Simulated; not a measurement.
**The substitutional impurity K_Mg in MgO (Fm-3m) at charge +1**

Aim: the structure, spin and electronic states of K_Mg in MgO (Fm-3m) with charge +1. The model is a cell of 54 host atoms with 1 Mg taken out and 1 K put in.

Calculated with an electronic-structure code; plane-wave PAW DFT, r2SCAN; relaxation and single points of a defect supercell at fixed charge in a uniform background.

**1. Set-up**

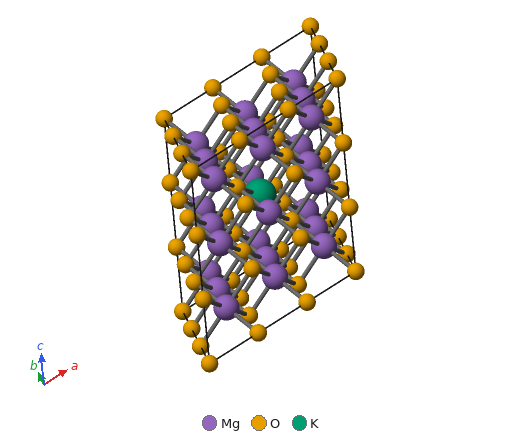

The starting structure, seen slightly off an axis (magnesium purple, oxygen orange, potassium teal). Bonds to atoms that aren't drawn are left out. Some periodic images of atoms are drawn too.

The cell holds 54 atoms: 26 Mg, 27 O and 1 K. Its edges and angles: a = 8.925 Å, b = 8.925 Å, c = 8.925 Å, α = 60.0°, β = 60.0°, γ = 60.0°. It derives from MgO (space group Fm-3m). Nearest the centre at fractional (0.667, 0.667, 0.333): K51 at 0.00 Å, O28 at 2.10 Å, O44 at 2.10 Å, O32 at 2.10 Å, O34 at 2.10 Å, O46 at 2.10 Å, O50 at 2.10 Å, Mg9 at 2.98 Å. The cell carries charge +1.

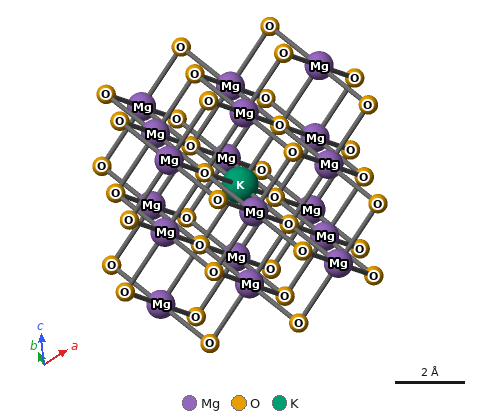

The atoms within 5 Å of the centre.

As a file:

```xyz
54
Lattice="0.0000 6.3112 6.3112 6.3112 0.0000 6.3112 6.3112 6.3112 0.0000" Properties=species:S:1:pos:R:3 pbc="T T T"
Mg    0.0000    0.0000    0.0000
O     2.1037    2.1037    2.1037
Mg    2.1037    2.1037    0.0000
O     4.2075    4.2075    2.1037
Mg    4.2075    4.2075    0.0000
O     6.3112    6.3112    2.1037
Mg    2.1037    0.0000    2.1037
O     4.2075    2.1037    4.2075
Mg    4.2075    2.1037    2.1037
O     6.3112    4.2075    4.2075
Mg    6.3112    4.2075    2.1037
O     8.4150    6.3112    4.2075
Mg    4.2075    0.0000    4.2075
O     6.3112    2.1037    6.3112
Mg    6.3112    2.1037    4.2075
O     8.4150    4.2075    6.3112
Mg    8.4150    4.2075    4.2075
O    10.5187    6.3112    6.3112
Mg    0.0000    2.1037    2.1037
O     2.1037    4.2075    4.2075
Mg    2.1037    4.2075    2.1037
O     4.2075    6.3112    4.2075
Mg    4.2075    6.3112    2.1037
O     6.3112    8.4150    4.2075
Mg    2.1037    2.1037    4.2075
O     4.2075    4.2075    6.3112
Mg    4.2075    4.2075    4.2075
O     6.3112    6.3112    6.3112
Mg    6.3112    6.3112    4.2075
O     8.4150    8.4150    6.3112
Mg    4.2075    2.1037    6.3112
O     6.3112    4.2075    8.4150
Mg    6.3112    4.2075    6.3112
O     8.4150    6.3112    8.4150
Mg    8.4150    6.3112    6.3112
O    10.5187    8.4150    8.4150
Mg    0.0000    4.2075    4.2075
O     2.1037    6.3112    6.3112
Mg    2.1037    6.3112    4.2075
O     4.2075    8.4150    6.3112
Mg    4.2075    8.4150    4.2075
O     6.3112   10.5187    6.3112
Mg    2.1037    4.2075    6.3112
O     4.2075    6.3112    8.4150
Mg    4.2075    6.3112    6.3112
O     6.3112    8.4150    8.4150
Mg    6.3112    8.4150    6.3112
O     8.4150   10.5187    8.4150
Mg    4.2075    4.2075    8.4150
O     6.3112    6.3112   10.5187
K     6.3112    6.3112    8.4150
O     8.4150    8.4150   10.5187
Mg    8.4150    8.4150    8.4150
O    10.5187   10.5187   10.5187
```

The host's dielectric constants go in as inputs: 3.24 for the electrons alone, 10.37 with the ions, from a response run on this crystal (DFPT, PBEsol) at that run's own cell.

The cell's shortest repeat is 8.9 Å.

**2. Relaxing the atoms, r2SCAN**

Random displacements of about 0.05 Å break the site symmetry at the start, so that the relaxation can reach a distorted minimum if there is one. Forces are taken at one point at (¼, ¼, ¼). The cell holds 1 electron fewer than the neutral one, with a uniform background that keeps it neutral on the whole.

A first try with fixed occupations did not converge (80 cycles in all, 68 s). This run has a Fermi–Dirac width of 0.01 eV.

qp1.relax_smeared/input.yaml

```yaml
crystal:
  lattice:
    - [0.0, 2.10374764, 2.10374764]
    - [2.10374764, 0.0, 2.10374764]
    - [2.10374764, 2.10374764, 0.0]
  atoms:
    - { symbol: Mg, position: [0.0, 0.0, 0.0] }
    - { symbol: O, position: [0.5, 0.5, 0.5] }
  supercell: [3, 3, 3]
  defects: [{ substitution: { at: 50, symbol: K } }]
total_charge: 1
basis:
  ecutwfc: 500
  xc_grid: 2
hamiltonian:
  xc: r2scan
  pseudopotentials: { kind: paw, paw: { folder: soft_1 } }
kpoints:
  mp_grid: { grid: [1, 1, 1], shift: [0.25, 0.25, 0.25] }
scf:
  occupations: { method: fermi_dirac, width: 0.01 }
  max_iter: 80
output:
  forces: true
  charged_corrections: { epsilon: 3.24, static_epsilon: 10.37 }
relax:
  f_tol: 0.02
  max_steps: 80
  random_displacement: { amplitude: 0.05, seed: 2225 }
checkpoint:
  write: "../qp1.relax_smeared.run"
  compress: false
  write_wavefunctions: true
  write_every: 100000
```

On the command line:

```console
$ dft run input.yaml --threads 4 --pin off --max-ram 7536MiB --backend cpu --events-out ev --progress --plain --runs-dir out
```

Numbers of over 12 decimals in the logs are rounded to 6 here.

Log:

```text
[... repeated set-up lines and file paths are left out, and long positions are rounded to six places ...]
Engine: dft, aarch64-unknown-linux-gnu
Pseudopotentials: kind: paw
Pseudopotential: Mg, paw, valence charge 10, recommended cutoff 500 eV (meta_gga), soft_1/Mg.paw
Pseudopotential: O, paw, valence charge 6, recommended cutoff 500 eV (meta_gga), soft_1/O.paw
Pseudopotential: K, paw, valence charge 9, recommended cutoff 500 eV (meta_gga), soft_1/K.paw
Functional definition: r2SCAN
  parameter k0 = 0.174
  parameter k1 = 0.065
  parameter a1 = 4.9479
  exchange = r2scan_x(k0 = k0, k1 = k1, a1 = a1)
  correlation = r2scan_c
Crystal: 54 atoms, lattice volume = 502.776 Å³
Basis set: ecut = 500 eV, 12675 PW (Γ), exchange–correlation on 144×144×144 points (8 copies of the dense FFT grid, shifted against one another)
Bands: 269, of which v1, the nominal top of the filled ones, is band 215 counted from 1 (214 counted from 0)
Symmetry: 1 space group operations
k-points: 1
Non-local potential: Mg, projectors of the file, l = 0: 3, l = 1: 2, l = 2: 1
Non-local potential: O, projectors of the file, l = 0: 2, l = 1: 2, l = 2: 1
Non-local potential: K, projectors of the file, l = 0: 3, l = 1: 2, l = 2: 2
PAW form: soft (Blöchl's): semilocal exchange-correlation on the pseudo side does not see the compensation charge
PAW frozen core: Mg, regenerated for the run's functional (the file was generated under x = pbe(κ = 0.804, μ = 0.219515), c = pbe(β = 0.066725))
PAW frozen core: O, regenerated for the run's functional (the file was generated under x = pbe(κ = 0.804, μ = 0.219515), c = pbe(β = 0.066725))
PAW frozen core: K, regenerated for the run's functional (the file was generated under x = pbe(κ = 0.804, μ = 0.219515), c = pbe(β = 0.066725))
PAW one-centre angular grid: Mg, 302 points (default); XC on 224 Gauss nodes
PAW one-centre angular grid: O, 302 points (default); XC on 160 Gauss nodes
PAW one-centre angular grid: K, 302 points (default); XC on 160 Gauss nodes
Initial density: superposition of atomic densities (chi_scale 0.1, normalization cell, long waves kept (reshape's long-wave potential 0.04 eV rms))
Initial wavefunctions: pseudopotential atomic-orbital guess
Functional: x = r2scan, c = r2scan; τ floored in thin density (d = 2e-4 eV/Å³)
SCF iter   1: F=—  HF=-67057.955473 eV  |F-HF|=—  |Δ(HF+E_count)|=         —  Δρ=8.73e-2  dr2=2.79e1  dr2_τ=2.08e0  ethr=3.10e-3  ⟨swp⟩=6.0  Hψ=1029  notcnv=0  defer=16
preconditioner: auto → Kerker (q_TF=auto, 2.658 Å⁻¹)  [metal: Δε(μ)=0.016 eV  Ē_g=16.832 eV  σ=0.010 eV  W_gap=0.38  n_scr=168 (ndim 8)  ℏωp=24.6 eV  f_vac=0.000  D(μ)=85.83/eV (n_scr^D=1458)]
SCF iter   2: F=—  HF=-67062.633882 eV  |F-HF|=—  |Δ(HF+E_count)|=    4.68e0  Δρ=5.01e-2  dr2=9.76e0  dr2_τ=4.78e-1  ethr=3.10e-3  ⟨swp⟩=2.0  Hψ=509  notcnv=0  defer=44
SCF iter   3: F=—  HF=-67068.454607 eV  |F-HF|=—  |Δ(HF+E_count)|=    5.82e0  Δρ=5.57e-2  dr2=2.05e1  dr2_τ=1.28e0  ethr=2.27e-3  ⟨swp⟩=4.0  Hψ=566  notcnv=0  defer=44
SCF iter   4: F=—  HF=-67067.200473 eV  |F-HF|=—  |Δ(HF+E_count)|=    1.25e0  Δρ=3.81e-2  dr2=8.22e0  dr2_τ=3.91e-1  ethr=2.27e-3  ⟨swp⟩=2.0  Hψ=430  notcnv=0  defer=44
SCF iter   5: F=—  HF=-67067.112636 eV  |F-HF|=—  |Δ(HF+E_count)|=   8.78e-2  Δρ=3.17e-2  dr2=5.36e0  dr2_τ=3.60e-1  ethr=1.91e-3  ⟨swp⟩=2.0  Hψ=345  notcnv=0  defer=44
SCF iter   6: F=—  HF=-67067.242181 eV  |F-HF|=—  |Δ(HF+E_count)|=   1.30e-1  Δρ=3.69e-2  dr2=7.69e0  dr2_τ=4.41e-1  ethr=1.25e-3  ⟨swp⟩=2.0  Hψ=343  notcnv=0  defer=44
SCF iter   7: F=—  HF=-67066.627997 eV  |F-HF|=—  |Δ(HF+E_count)|=   6.14e-1  Δρ=1.15e-2  dr2=7.75e-1  dr2_τ=4.75e-2  ethr=1.25e-3  ⟨swp⟩=2.0  Hψ=320  notcnv=0  defer=44
SCF iter   8: F=—  HF=-67066.619255 eV  |F-HF|=—  |Δ(HF+E_count)|=   8.74e-3  Δρ=1.40e-2  dr2=1.14e0  dr2_τ=5.07e-2  ethr=1.80e-4  ⟨swp⟩=2.0  Hψ=234  notcnv=0  defer=44
SCF iter   9: F=—  HF=-67066.638755 eV  |F-HF|=—  |Δ(HF+E_count)|=   1.95e-2  Δρ=1.84e-2  dr2=1.97e0  dr2_τ=1.14e-1  ethr=1.80e-4  ⟨swp⟩=2.0  Hψ=234  notcnv=0  defer=44
SCF iter  10: F=—  HF=-67066.608376 eV  |F-HF|=—  |Δ(HF+E_count)|=   3.04e-2  Δρ=7.73e-3  dr2=3.42e-1  dr2_τ=2.53e-2  ethr=1.80e-4  ⟨swp⟩=1.0  Hψ=225  notcnv=0  defer=44
SCF iter  11: F=—  HF=-67066.603048 eV  |F-HF|=—  |Δ(HF+E_count)|=   5.33e-3  Δρ=4.29e-3  dr2=1.07e-1  dr2_τ=8.48e-3  ethr=7.96e-5  ⟨swp⟩=1.0  Hψ=225  notcnv=0  defer=44
SCF iter  12: F=—  HF=-67066.602313 eV  |F-HF|=—  |Δ(HF+E_count)|=   7.35e-4  Δρ=2.19e-3  dr2=2.80e-2  dr2_τ=4.29e-4  ethr=2.49e-5  ⟨swp⟩=2.0  Hψ=227  notcnv=0  defer=44
SCF iter  13: F=—  HF=-67066.602214 eV  |F-HF|=—  |Δ(HF+E_count)|=   9.86e-5  Δρ=5.70e-4  dr2=1.68e-3  dr2_τ=2.10e-4  ethr=6.52e-6  ⟨swp⟩=1.0  Hψ=225  notcnv=0  defer=44
SCF iter  14: F=—  HF=-67066.602924 eV  |F-HF|=—  |Δ(HF+E_count)|=   7.10e-4  Δρ=8.53e-4  dr2=4.11e-3  dr2_τ=1.69e-4  ethr=3.91e-7  ⟨swp⟩=2.0  Hψ=270  notcnv=0  defer=44
SCF iter  15: F=—  HF=-67066.602891 eV  |F-HF|=—  |Δ(HF+E_count)|=   3.31e-5  Δρ=4.35e-4  dr2=1.11e-3  dr2_τ=3.17e-5  ethr=3.91e-7  ⟨swp⟩=1.0  Hψ=225  notcnv=0  defer=44
SCF iter  16: F=—  HF=-67066.602878 eV  |F-HF|=—  |Δ(HF+E_count)|=   1.27e-5  Δρ=2.31e-4  dr2=2.98e-4  dr2_τ=1.80e-5  ethr=2.59e-7  ⟨swp⟩=1.0  Hψ=225  notcnv=0  defer=44
SCF iter  17: F=—  HF=-67066.602874 eV  |F-HF|=—  |Δ(HF+E_count)|=   4.46e-6  Δρ=7.80e-5  dr2=3.22e-5  dr2_τ=7.43e-7  ethr=6.92e-8  ⟨swp⟩=1.0  Hψ=225  notcnv=0  defer=44
SCF iter  18: F=-67066.602872 eV  HF=-67066.602874 eV  |F-HF|=1.99e-6  |Δ(HF+E_count)|=   1.75e-7  Δρ=2.57e-5  dr2=2.88e-6  dr2_τ=2.58e-7  ethr=2.33e-9  ⟨swp⟩=2.0  Hψ=609  notcnv=0
SCF 1 converged in 18 iterations: F = -67066.602872 eV  dr2 = 2.88e-6
  greatest PAW one-centre occupation: 1.000 electrons in one spin orbital (limit 2), on the Mg atom at site 30 (counted from 0), in its partial waves of l = 0
relax step   1: F+E_penalty+E_count = -67066.60287177 eV  Δ(F+E_penalty+E_count) = +0.000e0 eV  max|allowed force component| = 4.439e0 eV/Å  Δτ_max = 0.0000 Å  (18 SCF iters, dr2 threshold 1.00e-5 eV, accepted)
[... the SCF cycles and remarks between the steps are left out from here to the last step ...]
relax step   2: F+E_penalty+E_count = -67069.14835832 eV  Δ(F+E_penalty+E_count) = -2.545e0 eV  max|allowed force component| = 1.766e0 eV/Å  Δτ_max = 0.1527 Å  (11 SCF iters, dr2 threshold 1.00e-4 eV, accepted)
relax step   3: F+E_penalty+E_count = -67069.64105927 eV  Δ(F+E_penalty+E_count) = -4.927e-1 eV  max|allowed force component| = 6.220e-1 eV/Å  Δτ_max = 0.1212 Å  (10 SCF iters, dr2 threshold 1.00e-4 eV, accepted)
relax step   4: F+E_penalty+E_count = -67069.73873900 eV  Δ(F+E_penalty+E_count) = -9.768e-2 eV  max|allowed force component| = 8.472e-2 eV/Å  Δτ_max = 0.0495 Å  (10 SCF iters, dr2 threshold 4.80e-5 eV, accepted)
relax step   5: F+E_penalty+E_count = -67069.74041565 eV  Δ(F+E_penalty+E_count) = -1.677e-3 eV  max|allowed force component| = 7.149e-2 eV/Å  Δτ_max = 0.0214 Å  (12 SCF iters, dr2 threshold 4.49e-7 eV, accepted)
relax step   6: F+E_penalty+E_count = -67069.73881236 eV  Δ(F+E_penalty+E_count) = +1.603e-3 eV  max|allowed force component| = 5.750e-2 eV/Å  Δτ_max = 0.0209 Å  (14 SCF iters, rejected (line search))
SCF iter   1: F=—  HF=-67069.746584 eV  |F-HF|=—  |Δ(HF+E_count)|=         —  Δρ=1.64e-3  dr2=1.63e-2  dr2_τ=4.21e-2  ethr=2.60e-5  ⟨swp⟩=5.0  Hψ=633  notcnv=0  defer=46
SCF iter   2: F=—  HF=-67069.743342 eV  |F-HF|=—  |Δ(HF+E_count)|=   3.24e-3  Δρ=1.23e-3  dr2=6.38e-3  dr2_τ=6.85e-4  ethr=3.79e-6  ⟨swp⟩=2.0  Hψ=402  notcnv=0  defer=46
SCF iter   3: F=—  HF=-67069.743617 eV  |F-HF|=—  |Δ(HF+E_count)|=   2.75e-4  Δρ=1.71e-3  dr2=1.38e-2  dr2_τ=8.39e-4  ethr=1.48e-6  ⟨swp⟩=2.0  Hψ=309  notcnv=0  defer=46
SCF iter   4: F=—  HF=-67069.743097 eV  |F-HF|=—  |Δ(HF+E_count)|=   5.20e-4  Δρ=5.18e-4  dr2=1.50e-3  dr2_τ=8.96e-5  ethr=1.48e-6  ⟨swp⟩=1.0  Hψ=223  notcnv=0  defer=46
SCF iter   5: F=—  HF=-67069.743025 eV  |F-HF|=—  |Δ(HF+E_count)|=   7.15e-5  Δρ=1.69e-4  dr2=2.49e-4  dr2_τ=1.13e-5  ethr=3.50e-7  ⟨swp⟩=1.0  Hψ=223  notcnv=0  defer=46
SCF iter   6: F=—  HF=-67069.743033 eV  |F-HF|=—  |Δ(HF+E_count)|=   7.40e-6  Δρ=2.55e-4  dr2=3.39e-4  dr2_τ=1.86e-5  ethr=5.79e-8  ⟨swp⟩=1.0  Hψ=223  notcnv=0  defer=46
SCF iter   7: F=—  HF=-67069.743015 eV  |F-HF|=—  |Δ(HF+E_count)|=   1.82e-5  Δρ=1.19e-4  dr2=8.84e-5  dr2_τ=4.35e-6  ethr=5.79e-8  ⟨swp⟩=1.0  Hψ=223  notcnv=0  defer=46
SCF iter   8: F=—  HF=-67069.743599 eV  |F-HF|=—  |Δ(HF+E_count)|=   5.84e-4  Δρ=3.31e-5  dr2=1.56e-5  dr2_τ=2.69e-7  ethr=2.06e-8  ⟨swp⟩=1.0  Hψ=223  notcnv=0  defer=46
SCF iter   9: F=—  HF=-67069.743598 eV  |F-HF|=—  |Δ(HF+E_count)|=   1.02e-6  Δρ=1.69e-5  dr2=3.72e-6  dr2_τ=9.25e-8  ethr=3.62e-9  ⟨swp⟩=2.0  Hψ=268  notcnv=0  defer=46
SCF iter  10: F=—  HF=-67069.743597 eV  |F-HF|=—  |Δ(HF+E_count)|=   3.66e-7  Δρ=1.43e-5  dr2=1.42e-6  dr2_τ=9.51e-8  ethr=8.65e-10  ⟨swp⟩=2.0  Hψ=304  notcnv=0  defer=46
SCF iter  11: F=—  HF=-67069.743597 eV  |F-HF|=—  |Δ(HF+E_count)|=   1.38e-7  Δρ=5.88e-6  dr2=2.83e-7  dr2_τ=1.40e-8  ethr=3.30e-10  ⟨swp⟩=2.0  Hψ=335  notcnv=0  defer=46
SCF iter  12: F=—  HF=-67069.743597 eV  |F-HF|=—  |Δ(HF+E_count)|=   7.36e-9  Δρ=4.55e-6  dr2=1.40e-7  dr2_τ=5.84e-9  ethr=2.33e-11  ⟨swp⟩=3.0  Hψ=699  notcnv=0
SCF iter  13: F=-67069.743597 eV  HF=-67069.743597 eV  |F-HF|=2.12e-8  |Δ(HF+E_count)|=   5.36e-9  Δρ=2.14e-6  dr2=2.94e-8  dr2_τ=2.01e-9  ethr=2.33e-11  ⟨swp⟩=3.0  Hψ=679  notcnv=0
SCF 7 converged in 13 iterations: F = -67069.743597 eV  dr2 = 2.94e-8
relax step   7: F+E_penalty+E_count = -67069.74359725 eV  Δ(F+E_penalty+E_count) = -3.182e-3 eV  max|allowed force component| = 9.032e-3 eV/Å  Δτ_max = 0.0100 Å  (13 SCF iters, accepted)
NSCF: frozen V_eff on 1 k-points
the band table was solved once a step of the walk had ended and its energy, with any forces and stress, was formed, with the checks that follow a solve (1029 applications of the Hamiltonian). They found nothing against the state; [...]
iter 1 solved again at ethr=6.72e-12 eV; its pass at ethr=3.10e-3 eV (dr2=2.89e-8 eV) is discarded
SCF iter   1: F=—  HF=-67069.743597 eV  |F-HF|=—  |Δ(HF+E_count)|=         —  Δρ=2.14e-6  dr2=2.94e-8  dr2_τ=2.01e-9  ethr=6.72e-12  ⟨swp⟩=1.0  Hψ=749  notcnv=0
SCF iter   2: F=-67069.743597 eV  HF=-67069.743597 eV  |F-HF|=2.02e-8  |Δ(HF+E_count)|=   1.56e-9  Δρ=2.03e-6  dr2=2.62e-8  dr2_τ=1.62e-9  ethr=6.72e-12  ⟨swp⟩=3.0  Hψ=599  notcnv=0
SCF 8 converged in 2 iterations: F = -67069.743597 eV  dr2 = 2.62e-8
NSCF: frozen V_eff on 1 k-points
the band table was solved once a step of the walk had ended and its energy, with any forces and stress, was formed, with the checks that follow a solve (800 applications of the Hamiltonian). They found nothing against the state; [...]
SCF converged after 2 iterations
Free energy (F): -67069.743597 eV
Harris-Foulkes:  -67069.743597 eV  (|F-HF|=2.02e-8)
Internal energy: -67069.715871 eV  (E = F + TS)
E sigma→0 (E₀):  -67069.729734 eV
Entropy (-TS):   -0.027726 eV (-0.513 meV/atom)
Fermi energy:    7.801929 eV
--- Per-component energies (eV) ---
  E_band       = -8121.225367
  E_kinetic    = 6786.004667
  E_local      = -44733.020962  (includes V_loc(G=0)·N_el)
  E_nonlocal   = 6479.724723
  E_hartree    = 14910.195409
  E_xc         = -2765.835948
  E_vxc        = -3977.457115  (∫ρ·V_xc dr)
  E_paw        = -13151.268913  (= ΣΔE_a)
  E_vpaw       = -2749.722659  (= ΣTr[D̂ρ^β])
  E_aug_tail   = 0.007204  (compensation charges beyond the density's cutoff)
  E_vtau       = 252.848129  (kinetic-family band-sum trace: ∫τ·v_τ [+ j·A + Jᵃ·Aᵃ] dr)
  E_ewald      = -34593.782046
  E_core_change = -1.740005  (= ΣΔE_core)
  E_smearing   = -0.027726  (= −TS)
  E_closure    = 0.000000  (closes the sum)
  E_deformation_potential = 18.647174  (in the stress; not in F)
  Σ components = -67069.743597   (vs F -67069.743597, Δ=0.00e0)
--- Forces (eV/Å), atoms counted from 1 ---
  atom   1  Mg    -0.00029080    -0.00102100     0.00072887
  atom   2  O     -0.00247529    -0.00301535     0.00047591
  [... 25 atoms left out ...]
  atom  28  O     -0.00005560     0.00114637     0.00594885
  [... 3 atoms left out ...]
  atom  32  O      0.00186764     0.00630888     0.00136422
  [... 1 atom left out ...]
  atom  34  O     -0.00897730    -0.00091328     0.00022586
  atom  35  Mg    -0.00239131     0.00014150     0.00272338
  [... 8 atoms left out ...]
  atom  44  O      0.00923535     0.00161056     0.00239274
  [... 1 atom left out ...]
  atom  46  O     -0.00183041    -0.00623790    -0.00053414
  atom  47  Mg     0.00145741    -0.00219761     0.00199473
  [... 2 atoms left out ...]
  atom  50  O     -0.00223327    -0.00189224    -0.00733277
  atom  51  K      0.00041051     0.00045298    -0.00034278
  [... 1 atom left out ...]
  atom  53  Mg     0.00559138     0.00592444    -0.00223773
  [... 1 atom left out ...]
  max |Σ_I F_I| component: 9.89e-3 eV/Å
--- Charged-cell corrections in eV (Makov–Payne, q = +1.000 e, ε = 10.370) ---
  F (periodic)     = -67069.743597  (uncorrected; the corrections below are reported, never added to it)
  E_corr1          = +0.252188  (monopole, q²α_M/2εL)
  F Makov-Payne    = -67069.491409  (F + E_corr1; no measured alignment; for a localised charge, not one spread in a band: unchecked)
  no potential alignment in this run, which stands beside a crystal: run the host's input off dft write-host-input, and read the two finished runs by dft place-levels (neither reads a slab, a wire or a sheet, whose cell leaves a vacuum)
--- Band table (eV) ---
  k-point 0: bands = ["-67.1192", "-67.1177", "-67.1161", "-67.1160", [... 261 left out ...] "21.5956", "21.6020", "21.6021", "21.6789"]
--- Relaxed structure (7 steps of the walk, 6 accepted, 0 SCFs on fresh bases) ---
  F+E_penalty+E_count = -67069.74359725 eV   max|allowed force component| = 9.032e-3 eV/Å
  atoms:
    - { symbol: Mg, position: [0.003025, 0.003560, -0.002576] }
    - { symbol: O, position: [0.166460, 0.166990, 0.166138] }
    [... 25 atoms left out ...]
    - { symbol: O, position: [0.484279, 0.484854, 0.516958] }
    [... 3 atoms left out ...]
    - { symbol: O, position: [0.484307, 0.850566, 0.151208] }
    [... 1 atom left out ...]
    - { symbol: O, position: [0.482635, 0.848955, 0.515354] }
    - { symbol: Mg, position: [0.331421, 0.666902, 0.668188] }
    [... 8 atoms left out ...]
    - { symbol: O, position: [0.850033, 0.484812, 0.151205] }
    [... 1 atom left out ...]
    - { symbol: O, position: [0.848389, 0.483214, 0.515346] }
    - { symbol: Mg, position: [0.666353, 0.331986, 0.668173] }
    [... 2 atoms left out ...]
    - { symbol: O, position: [0.848407, 0.848962, 0.149608] }
    - { symbol: K, position: [0.666357, 0.666899, 0.333261] }
    [... 1 atom left out ...]
    - { symbol: Mg, position: [0.665929, 0.666491, 0.668960] }
    [... 1 atom left out ...]
```

Wall time 2.1 min (4 threads of Arm Neoverse V1, shared host); peak memory 1.5 GiB.

[end of part 1 of 2]

[Logs are printed without paths, hosts, clocks, repeated set-up lines and the standing remarks that a program may print on its own settings, such as how far it seeks lower states.]

[Hosts, paths, dates, database ids (printed as entryN), source tags and the programs' standing remarks are cut or masked in the printed files.]

[A defect's name tells the site on which it was built; relaxed atoms can leave that site.]

[For some hosts the program warned that the k-mesh of the response run may be too coarse for force constants and the static dielectric constant; such warnings are not shown here.]
